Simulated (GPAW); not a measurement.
CaC2 (Immm), treated twice.

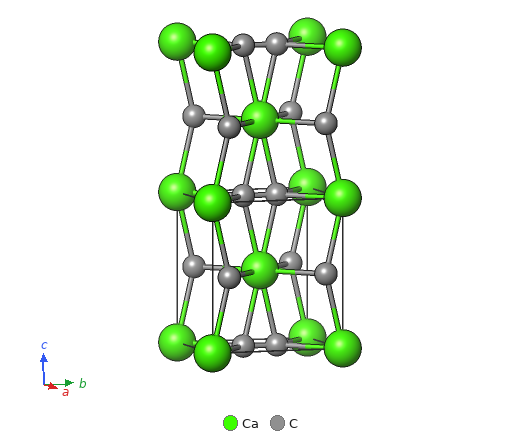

The structure (calcium green, carbon grey). 1×1×2 conventional cells are drawn. Some periodic images of atoms are drawn too.

```xyz
3
Lattice="-1.8949 2.4433 2.6801 1.8949 -2.4433 2.6801 1.8949 2.4433 -2.6801" Properties=species:S:1:pos:R:3 pbc="T T T"
Ca    0.0000    0.0000    0.0000
C     1.8949    1.8141    0.0000
C     0.0000    0.6292    2.6801
```

The cell and positions are those that the Materials Project relaxed with its own functionals (PBE, PBE+U or r2SCAN), kept fixed.

The first (GPAW, G0W0 on LDA, PAW, 4×4×4 mesh, 106 bands, screening to 96 eV, Godby-Needs plasmon pole) moved the gap on the mesh from 2.27 eV to 4.51 eV.

What gap does the second give (GPAW, one-shot PBE0 on LDA, PAW, 4×4×4 mesh, static)?

4.62 eV, that is +0.11 eV from the first. A hybrid holds a fixed share of exchange, and no screening is computed.

The 4×4×4 mesh is coarse for this cell, which bears on the long-range parts of exchange and screening.

Measured cost of this study's runs, whether or not they are used above (GPAW, CaC2, 3 atoms, cutoff 600 eV), all on 4 MPI ranks of Arm Neoverse V2, shared host:

| run | level | k-mesh | bands | screening cutoff | frequencies | wall time |
| --- | --- | --- | --- | --- | --- | --- |
| SCF | LDA | 8×8×8 | – | – | – | 16 s |
| states at fixed density | LDA | 4×4×4 | 238 | – | – | 26 s |
| G0W0 | LDA | 4×4×4 | 106 | 96 eV | plasmon pole | 44 s |
| hybrid levels | PBE0 on LDA | 4×4×4 | – | – | – | 3.2 s |

Each time is that of one step. Some steps read the files of earlier runs, which need not all be listed here.

[Paths, hosts, dates, memory and timing lines, banners, echoed tables and standing remarks are left out of the program output.]

[Logs are printed without paths, hosts, clocks, repeated set-up lines and the standing remarks that a program may print on its own settings, such as how far it seeks lower states.]

[Runs of the session that timed out or met a known fault of the program may be left out.]

[Hosts, paths, dates, database ids (printed as entryN), source tags and the programs' standing remarks are cut or masked in the printed files.]
